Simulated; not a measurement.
The site moment computed for EuSi3Rh, space group I4mm.

Level of theory: PBEsol with U = 7.8 eV on Eu f; plane-wave spin-polarised DFT, collinear, default PAW files, self-consistent single point. Settings: cutoff 420 eV, 6×12×12 k-mesh, Fermi-Dirac occupations, smearing width 0.05 eV, search for lower states off, initial order antiferro q=(1/2,1/2,1/2) +-, supercell matrix ([2, 0, 0], [1, 1, 0], [1, 0, 1]), start orbitals atoms, PAW set soft 2, starting moments 7 -7 0 0 0 0 0 0 0 0 μB. The program's warnings: filled band counts differ across k points. Functional: PBEsol with U = 7.8 eV on Eu f. The state is antiferromagnetic and need not be the lowest. The cell is a computed entry of a database, at its computed volume; whether it is the phase that this substance takes at low temperature was not checked, so the results belong to this structure alone. The program's own search for lower states was off in the run that this rests on. The 4f shell is half filled, so it carries no orbital moment to first order.

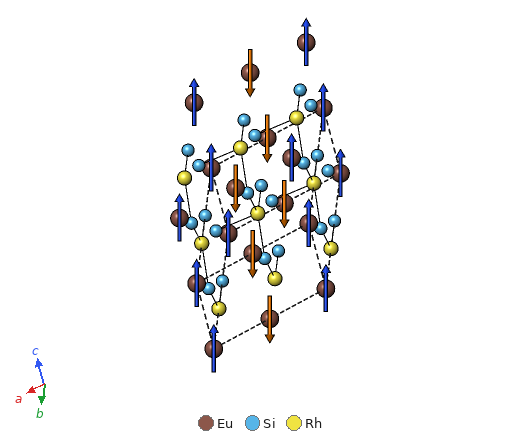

Site moment as arrows, the longest 6.87 μB. Up and down stand for the sign. Arrows give size and sign along the axis of quantisation, drawn up and down the page. The two directions have two colours. 1×1×2 cells are drawn. Some periodic images of atoms are drawn too.

Question: Read off the main features.

By Hund's rule a half-filled 4f shell holds seven parallel spins, so Eu carries about 7 μB. Opposed moments of equal size cancel, so the cell has no net moment. Symmetry leaves 4 kinds of site among the 10 atoms, and equivalent atoms carry values of equal size. Of the site moment by atom, the largest in size is 6.87 μB, on Eu1.

Measured cost: 67 s on 4 threads of Arm Neoverse V1, shared host (SCF, PBEsol+U, spin-polarised, EuSi3Rh, 10 atoms, k-mesh 6×12×12, cutoff 420 eV).

[Hosts, paths, dates, database ids (printed as entryN), source tags and the programs' standing remarks are cut or masked in the printed files.]

[Where a cell is said to come from a database of computed structures, the database is the Materials Project.]
